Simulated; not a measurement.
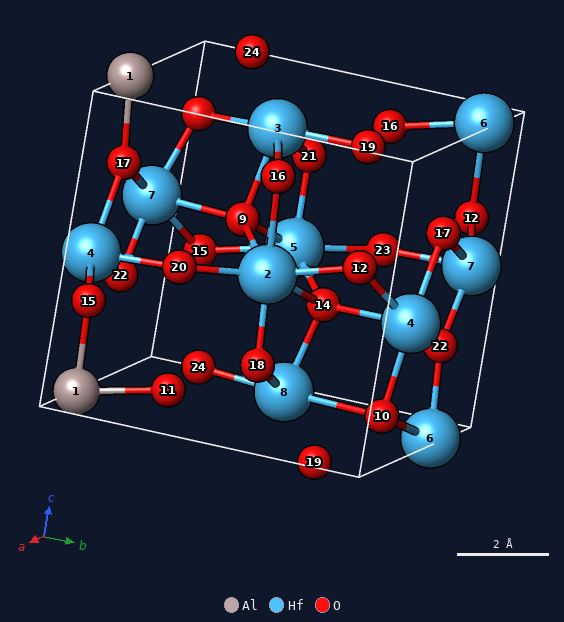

The structure as given in the input (ball-and-stick view of the reduced cell, seen slightly off an axis; atoms are numbered from 1 in the order of the input). An atom can appear more than once, as a periodic image.

## Run report: Hf7AlO16, field-gradient calculation (part 1 of 3)

Hf7AlO16 (defect cell, 24 atoms in the cell), computed with DFT, PBE, plane waves, PAW, spin-polarised.

Figures and captions count atoms from 1; the log counts them from 0 in places.

## Input
```yaml
crystal:
  lattice:
    - [-0.8586630598, 5.1857, 5.2138671406]
    - [4.2593369402, 0.0, 5.2138671406]
    - [5.118, 5.1857, 0.0]
  atoms:
    - { symbol: Al, position: [0.967454511, 0.2042915675, 0.050219655], spin: 1.0 }
    - { symbol: Hf, position: [0.4899904362, 0.7215899196, 0.5539097018] }
    - { symbol: Hf, position: [0.0556784619, 0.2355695588, 0.484329781] }
    - { symbol: Hf, position: [0.5611713619, 0.729338146, 0.9866991817] }
    - { symbol: Hf, position: [0.5230526635, 0.2743438112, 0.4384056179] }
    - { symbol: Hf, position: [0.0111330447, 0.7725899027, 0.9513746105] }
    - { symbol: Hf, position: [0.4396077048, 0.2680502825, 0.0100126015] }
    - { symbol: Hf, position: [0.9535105034, 0.7633302134, 0.5062959477] }
    - { symbol: O, position: [0.3992406207, 0.0785061708, 0.367393443] }
    - { symbol: O, position: [0.9022731886, 0.5550352988, 0.8951055999] }
    - { symbol: O, position: [0.8735778071, 0.1746396022, 0.3645602795] }
    - { symbol: O, position: [0.3664349497, 0.6651582914, 0.8849863205] }
    - { symbol: O, position: [0.1249332217, 0.433528202, 0.1556339448] }
    - { symbol: O, position: [0.6188939565, 0.9143663426, 0.638071125] }
    - { symbol: O, position: [0.6382279084, 0.3399508419, 0.1002398821] }
    - { symbol: O, position: [0.1297596906, 0.845064847, 0.6095156731] }
    - { symbol: O, position: [0.2756080707, 0.065859884, 0.0226124109] }
    - { symbol: O, position: [0.8054279803, 0.5422395783, 0.527904132] }
    - { symbol: O, position: [0.0179206602, 0.1311503127, 0.8112814641] }
    - { symbol: O, position: [0.5134380779, 0.6351616716, 0.303967922] }
    - { symbol: O, position: [0.199582257, 0.4526924299, 0.4816022672] }
    - { symbol: O, position: [0.6900279119, 0.9544874645, 0.9769447661] }
    - { symbol: O, position: [0.4827183261, 0.368868505, 0.6913208305] }
    - { symbol: O, position: [0.9657776504, 0.8820342222, 0.1955320851] }
magnetization:
  spin_polarized: true
kpoints:
  mp_grid: { grid: [3, 3, 3] }
scf:
  occupations: { method: fermi_dirac, width: 0.01 }
  n_extra_bands: 32
hamiltonian:
  xc: pbe
  pseudopotentials: { kind: paw }
output:
  forces: true
  stress: true
  populations: true
  efg:
    quadrupole_moments_barn: { Al: 0.1466, Hf: 3.365, O: -0.02558 }
    contact_densities: true
```

Machine: 4 threads of Arm Neoverse N1, 24 GiB of memory available, shared host.

Launch command:
```bash
dft run input.yaml --threads 4 --pin off --max-ram 10240MiB --backend cpu --events-out ev --progress --plain --runs-dir out
```

## What the program printed
```
scf.n_extra_bands = 32 over 141 filled bands (N_el = 281.0): the run solves 173 bands
Hf: output.efg is read without spin–orbit coupling, which moves field gradients at and beside such atoms by some per cent and up to a factor of two; PAW files take it under magnetization.noncollinear and magnetization.spin_orbit
Engine: dft, aarch64-unknown-linux-gnu
Pseudopotentials: kind: paw
Pseudopotential: Al, paw, valence charge 3, recommended cutoff 420 eV (normal), Al.paw
Pseudopotential: Hf, paw, valence charge 26, recommended cutoff 420 eV (normal), Hf.paw
Pseudopotential: O, paw, valence charge 6, recommended cutoff 420 eV (normal), O.paw
Functional definition: PBE
  parameter kappa = 0.804
  parameter beta = 0.06672455060314922
  exchange = pbe_x(kappa = kappa, mu = beta*pi^2/3)
  correlation = pbe_c(beta = beta)
Crystal: 24 atoms, lattice volume = 276.756 Å³
Basis set: ecut = 420 eV, 5411 PW (Γ), exchange–correlation on 100×96×100 points (8 copies of the dense FFT grid, shifted against one another)
Bands: 173, of which v1, the nominal top of the filled ones, is band 141 counted from 1 (140 counted from 0)
Symmetry: 1 space group operations
Space group: P1 (ITA 1), of the structure as read, at distance tolerance 6.5e-5 Å
Magnetic group: BNS 1.1 (UNI 1), of the structure as read, at distance tolerance 6.5e-5 Å
k-points: 14 of 27 (time reversal used)
Non-local potential: Al, projectors of the file, l = 0: 2, l = 1: 2, l = 2: 1
Non-local potential: Hf, projectors of the file, l = 0: 3, l = 1: 2, l = 2: 2, l = 3: 3
Non-local potential: O, projectors of the file, l = 0: 2, l = 1: 2, l = 2: 1
PAW form: soft (Blöchl's): semilocal exchange-correlation on the pseudo side does not see the compensation charge
PAW one-centre angular grid: Al, 110 points (default); XC on 64 Gauss nodes
PAW one-centre angular grid: Hf, 590 points (default); XC on 64 Gauss nodes
PAW one-centre angular grid: O, 110 points (default); XC on 64 Gauss nodes
Initial density: superposition of atomic densities (chi_scale 0.1, normalization cell, long waves kept (reshape's long-wave potential 0.19 eV rms))
Starting moments: Σ|m| = 1 μB on 1 of 24 sites
Initial wavefunctions: pseudopotential atomic-orbital guess
Functional: x = pbe(κ = 0.804, μ = 0.2195149727645171), c = pbe(β = 0.06672455060314922)
SCF iter   1: F=—  HF=-119713.546833 eV  |F-HF|=—  |Δ(HF+E_count)|=         —  Δρ=5.19e-2 (↑4.84e-2 ↓5.19e-2)  dr2=3.65e1  dr2_m=1.13e-1  M=0.434 μB ∫|m|=0.487 μB  β_m=0.30  ethr=3.10e-3  ⟨swp⟩=5.0  Hψ=14350  notcnv=0  defer=491
Mixer restart at iter 1: flushing history
preconditioner: auto → Kerker (q_TF=auto, 2.735 Å⁻¹)  [metal: Δε(μ)=0.008 eV  Ē_g=18.823 eV  σ=0.010 eV  W_gap=0.21  n_scr=96 (ndim 8)  ℏωp=36.5 eV  f_vac=0.005  D(μ)=13.98/eV (n_scr^D=128)]
spin=Collinear: Kerker preconditioning applied to the charge; magnetization (m = ρ↑ − ρ↓) channel mixes plain (no charge-response kernel on spin).
SCF iter   2: F=—  HF=-119709.224198 eV  |F-HF|=—  |Δ(HF+E_count)|=    4.32e0  Δρ=3.27e-2 (↑3.16e-2 ↓3.27e-2)  dr2=1.66e1  dr2_m=9.64e-2  M=0.617 μB ∫|m|=0.642 μB  β_m=0.49  ethr=3.10e-3  ⟨swp⟩=3.0  Hψ=9454  notcnv=0  defer=731
preconditioner: auto → Resta (q_TF=auto, 2.735 Å⁻¹)  ε∞=4.9  [insulator: Δε(μ)=0.058 eV  Ē_g=18.493 eV  σ=0.010 eV  W_gap=0.61  n_scr=96 (ndim 8)  ℏωp=36.5 eV  f_vac=0.006  D(μ)=8.30/eV (n_scr^D=58)  ε∞_Penn≈4.9]
spin=Collinear: Resta preconditioning applied to the charge; magnetization (m = ρ↑ − ρ↓) channel mixes plain (no charge-response kernel on spin).
SCF iter   3: F=—  HF=-119706.005973 eV  |F-HF|=—  |Δ(HF+E_count)|=    3.22e0  Δρ=3.22e-2 (↑1.67e-2 ↓3.22e-2)  dr2=8.53e0  dr2_m=3.69e-1  M=1.000 μB ∫|m|=1.029 μB  β_m=0.50  ethr=3.10e-3  ⟨swp⟩=2.0  Hψ=8121  notcnv=0  defer=729
SCF iter   4: F=—  HF=-119704.639154 eV  |F-HF|=—  |Δ(HF+E_count)|=    1.37e0  Δρ=1.15e-2 (↑7.01e-3 ↓1.15e-2)  dr2=1.06e0  dr2_m=4.39e-2  M=0.936 μB ∫|m|=1.000 μB  β_m=0.48  ethr=3.04e-3  ⟨swp⟩=2.1  Hψ=7422  notcnv=0  defer=729
SCF iter   5: F=—  HF=-119704.538779 eV  |F-HF|=—  |Δ(HF+E_count)|=   1.00e-1  Δρ=5.28e-3 (↑4.99e-3 ↓5.28e-3)  dr2=3.72e-1  dr2_m=2.46e-3  M=1.000 μB ∫|m|=1.091 μB  β_m=0.65  ethr=3.78e-4  ⟨swp⟩=2.1  Hψ=9331  notcnv=0  defer=733
SCF iter   6: F=—  HF=-119704.676656 eV  |F-HF|=—  |Δ(HF+E_count)|=   1.38e-1  Δρ=2.15e-2 (↑3.73e-3 ↓2.15e-2)  dr2=1.74e0  dr2_m=2.37e-1  M=0.912 μB ∫|m|=1.048 μB  β_m=0.50  ethr=1.32e-4  ⟨swp⟩=2.0  Hψ=7951  notcnv=0  defer=733  recentre
SCF iter   7: F=—  HF=-119704.599277 eV  |F-HF|=—  |Δ(HF+E_count)|=   7.74e-2  Δρ=7.18e-3 (↑1.35e-3 ↓7.18e-3)  dr2=2.00e-1  dr2_m=2.89e-2  M=0.945 μB ∫|m|=1.066 μB  β_m=0.51  ethr=1.32e-4  ⟨swp⟩=2.1  Hψ=8053  notcnv=0  defer=728
SCF iter   8: F=—  HF=-119704.581856 eV  |F-HF|=—  |Δ(HF+E_count)|=         —  Δρ=1.90e-3 (↑8.35e-4 ↓1.90e-3)  dr2=1.24e-2  dr2_m=2.85e-3  M=0.999 μB ∫|m|=1.118 μB  β_m=0.51  ethr=7.12e-5  ⟨swp⟩=2.0  Hψ=5325  notcnv=0  defer=729
Mixer restart at iter 8: flushing history
SCF iter   9: F=—  HF=-119704.587847 eV  |F-HF|=—  |Δ(HF+E_count)|=   5.99e-3  Δρ=1.06e-3 (↑7.22e-4 ↓1.06e-3)  dr2=4.59e-3  dr2_m=1.12e-3  M=0.999 μB ∫|m|=1.121 μB  β_m=0.76  ethr=4.41e-6  ⟨swp⟩=2.0  Hψ=7911  notcnv=0  defer=729
SCF iter  10: F=—  HF=-119704.591826 eV  |F-HF|=—  |Δ(HF+E_count)|=   3.98e-3  Δρ=3.38e-4 (↑2.37e-4 ↓3.38e-4)  dr2=6.01e-4  dr2_m=4.98e-5  M=0.999 μB ∫|m|=1.126 μB  β_m=0.76  ethr=1.63e-6  ⟨swp⟩=2.0  Hψ=8586  notcnv=0  defer=729
SCF iter  11: F=—  HF=-119704.592139 eV  |F-HF|=—  |Δ(HF+E_count)|=   3.13e-4  Δρ=2.45e-4 (↑1.16e-4 ↓2.45e-4)  dr2=2.23e-4  dr2_m=4.51e-5  M=0.999 μB ∫|m|=1.127 μB  β_m=0.88  ethr=2.14e-7  ⟨swp⟩=2.0  Hψ=8778  notcnv=0  defer=729
SCF iter  12: F=—  HF=-119704.592285 eV  |F-HF|=—  |Δ(HF+E_count)|=   1.46e-4  Δρ=1.11e-4 (↑7.65e-5 ↓1.11e-4)  dr2=9.68e-5  dr2_m=5.04e-6  M=0.999 μB ∫|m|=1.127 μB  β_m=0.77  ethr=7.94e-8  ⟨swp⟩=2.0  Hψ=8778  notcnv=0  defer=729
SCF iter  13: F=—  HF=-119704.592250 eV  |F-HF|=—  |Δ(HF+E_count)|=   3.54e-5  Δρ=8.16e-5 (↑3.63e-5 ↓8.16e-5)  dr2=2.02e-5  dr2_m=4.47e-6  M=0.999 μB ∫|m|=1.127 μB  β_m=0.79  ethr=3.45e-8  ⟨swp⟩=2.0  Hψ=8779  notcnv=0  defer=729
SCF iter  14: F=—  HF=-119704.592261 eV  |F-HF|=—  |Δ(HF+E_count)|=   1.07e-5  Δρ=4.38e-5 (↑1.41e-5 ↓4.38e-5)  dr2=5.32e-6  dr2_m=1.35e-6  M=0.999 μB ∫|m|=1.127 μB  β_m=0.89  ethr=7.20e-9  ⟨swp⟩=2.0  Hψ=7875  notcnv=0  defer=729
SCF iter  15: F=—  HF=-119704.592264 eV  |F-HF|=—  |Δ(HF+E_count)|=   3.63e-6  Δρ=8.35e-6 (↑8.35e-6 ↓8.20e-6)  dr2=4.59e-7  dr2_m=1.92e-8  M=0.999 μB ∫|m|=1.127 μB  β_m=0.88  ethr=1.89e-9  ⟨swp⟩=2.0  Hψ=7891  notcnv=0  defer=729
SCF iter  16: F=—  HF=-119704.592264 eV  |F-HF|=—  |Δ(HF+E_count)|=   1.51e-7  Δρ=4.33e-6 (↑2.07e-6 ↓4.33e-6)  dr2=5.17e-8  dr2_m=1.34e-8  M=0.999 μB ∫|m|=1.127 μB  β_m=0.94  ethr=1.64e-10  ⟨swp⟩=2.0  Hψ=7990  notcnv=0  defer=729
SCF iter  17: F=—  HF=-119704.592264 eV  |F-HF|=—  |Δ(HF+E_count)|=   4.21e-8  Δρ=1.51e-6 (↑8.88e-7 ↓1.51e-6)  dr2=9.68e-9  dr2_m=1.35e-9  M=0.999 μB ∫|m|=1.127 μB  β_m=0.75  ethr=1.84e-11  ⟨swp⟩=2.0  Hψ=8722  notcnv=0  defer=729
SCF iter  18: F=—  HF=-119704.592264 eV  |F-HF|=—  |Δ(HF+E_count)|=   7.95e-9  Δρ=1.66e-6 (↑3.74e-7 ↓1.66e-6)  dr2=1.03e-8  dr2_m=1.52e-9  M=0.999 μB ∫|m|=1.127 μB  β_m=0.87  ethr=3.45e-12  ⟨swp⟩=9.9  Hψ=23468  notcnv=0
SCF iter  19: F=-119704.592264 eV  HF=-119704.592264 eV  |F-HF|=2.62e-10  |Δ(HF+E_count)|=  2.04e-10  Δρ=3.63e-7 (↑1.83e-7 ↓3.63e-7)  dr2=6.30e-10  dr2_m=5.34e-11  M=0.999 μB ∫|m|=1.127 μB  ethr=3.45e-12  ⟨swp⟩=3.0  Hψ=9965  notcnv=0
SCF 1 converged in 19 iterations: F = -119704.592264 eV  dr2 = 6.30e-10
  greatest PAW one-centre occupation: 0.999 electrons in one spin orbital (limit 2), on the Hf atom at site 2 (counted from 0), in its partial waves of l = 0
```

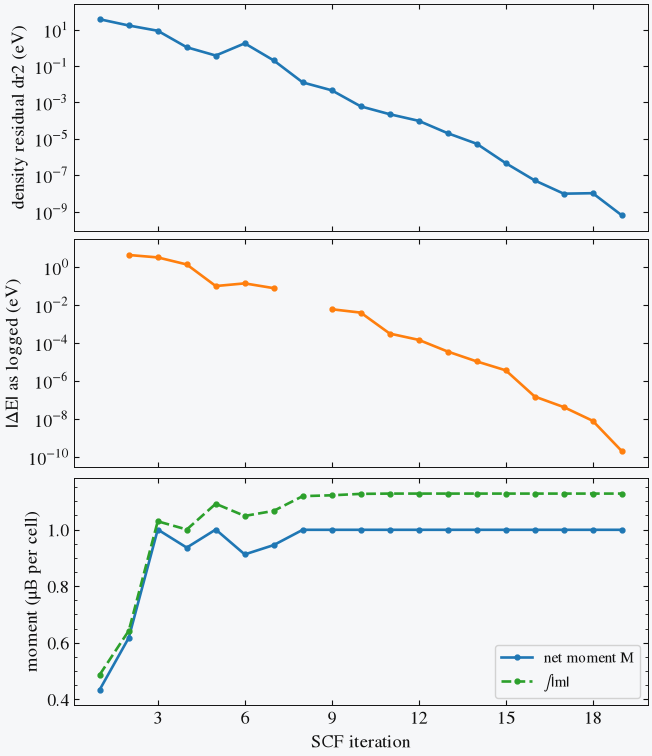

Convergence of the self-consistent field: density residual dr2, size of the energy change and magnetic moment against the SCF iteration. The residual comes down, with one marked jump up, by a factor of about 5, at step 6. The net moment goes from 0.4 to 1.0 μB per cell.

```
SCF converged after 19 iterations
Magnetization: 0.9994 μB (140.9997 up, 140.0003 down)
Absolute magnetization: 1.1314 μB (∫|ρ↑−ρ↓|, with the PAW one-centre terms)
Spin contamination: 0.0029 ħ² per cell (⟨S²⟩ above its minimum at these occupations)
Per-site moments (μB) at R_I (Å): [(-0.00164023840820184, 0.7671292435274073), (-0.0004728488925571789, 0.8372915394505308), (-0.0027389343036537408, 0.8530980875940605), (-0.0020446957071952117, 0.8350331147732237), (-0.001406751601719928, 0.8522593529421093), (-0.002574834379832407, 0.8507358940204368), (-0.004207425600073845, 0.839282772858122), (-0.0010603208623298692, 0.8313994130240229), (0.010423217049268437, 0.8659906549357332), (0.025233683172296174, 0.8345767720239002), (0.022877066802601508, 0.8418597864432128), (0.0141486143475954, 0.8724055107220962), (0.11374546023316522, 0.8586671825858607), (0.011590398917753472, 0.8844567736912018), (0.006210805509302041, 0.8614755765832416), (0.0035717194127590644, 0.8687324877417152), (0.28565617335241894, 0.8136452227902863), (0.04382117619247982, 0.8372915394505308), (0.14450263780095546, 0.7671292435274073), (0.036294894757346714, 0.8350331147732237), (0.06379975515724375, 0.8443100418850021), (0.04476714881331417, 0.852500874259201), (0.05657137748990971, 0.839282772858122), (0.048355475808497986, 0.8042219343659673)]
Free energy (F): -119704.592264 eV
Harris-Foulkes:  -119704.592264 eV  (|F-HF|=2.62e-10)
Internal energy: -119704.590952 eV  (E = F + TS)
E sigma→0 (E₀):  -119704.591608 eV
Entropy (-TS):   -0.001312 eV (-0.055 meV/atom)
Fermi energy:    12.827696 eV
--- Per-component energies (eV) ---
  E_band       = -226.174302
  E_kinetic    = 5777.002542
  E_local      = -46530.316528  (includes V_loc(G=0)·N_el)
  E_nonlocal   = -7923.719528
  E_hartree    = 21225.607658
  E_xc         = -3320.910187
  E_vxc        = -3399.630355  (∫ρ·V_xc dr)
  E_paw        = -51487.085534  (= ΣΔE_a)
  E_vpaw       = 9399.234986  (= ΣTr[D̂ρ^β])
  E_aug_tail   = 0.039620  (compensation charges beyond the density's cutoff)
  E_ewald      = -37445.208995
  E_smearing   = -0.001312  (= −TS)
  E_closure    = -0.000000  (closes the sum)
  Σ components = -119704.592264   (vs F -119704.592264, Δ=0.00e0)
--- Forces (eV/Å), atoms counted from 1 ---
  atom   1  Al    -0.00892929    -0.00235536     0.00292368
  atom   2  Hf    -0.00551448    -0.00467105     0.00364712
  atom   3  Hf     0.00789320     0.00952627    -0.00772355
  atom   4  Hf     0.01062441     0.00158323    -0.01014707
  atom   5  Hf    -0.00369927    -0.00473541     0.00765508
  atom   6  Hf     0.00488764    -0.00738350     0.00897126
  atom   7  Hf    -0.00360697     0.00422560    -0.00017469
  atom   8  Hf     0.00064798    -0.00432242    -0.00297270
  atom   9  O      0.00331097    -0.00308487     0.00212415
  atom  10  O      0.00027501     0.00285965     0.00382813
  atom  11  O     -0.00123171     0.00417181     0.00097267
  atom  12  O      0.00188825     0.00067832    -0.00523059
  atom  13  O      0.00544720     0.00013158    -0.00361734
  atom  14  O     -0.00040652     0.00172948     0.00535509
  atom  15  O     -0.00120626    -0.00185015    -0.00059574
  atom  16  O      0.00038758    -0.00204509    -0.00467485
  atom  17  O      0.00581442     0.00374494     0.00536803
  atom  18  O     -0.00062100     0.00407433     0.00322328
  atom  19  O     -0.00531113    -0.00450973    -0.00140333
  atom  20  O     -0.00273991     0.00238323    -0.00189819
  atom  21  O     -0.00030051    -0.00274875    -0.00189485
  atom  22  O     -0.00472910     0.00095644     0.00044648
  atom  23  O     -0.00231395    -0.00008329    -0.00029620
  atom  24  O     -0.00056834     0.00171789    -0.00388012
  max |Σ_I F_I| component: 6.85e-6 eV/Å
--- Stress (GPa, compression-positive) ---
        1.408006       1.958536       0.630634
        1.958538      -1.157864       0.264004
        0.630634       0.264002       2.855701
  P = ⅓ Tr σ = 1.0353 GPa (10.353 kbar)
```

Timing: the run behind this (24 atoms in its input) needed 4.3 min of wall time on 4 threads of Arm Neoverse N1. The machine was shared, and the program was a development build.
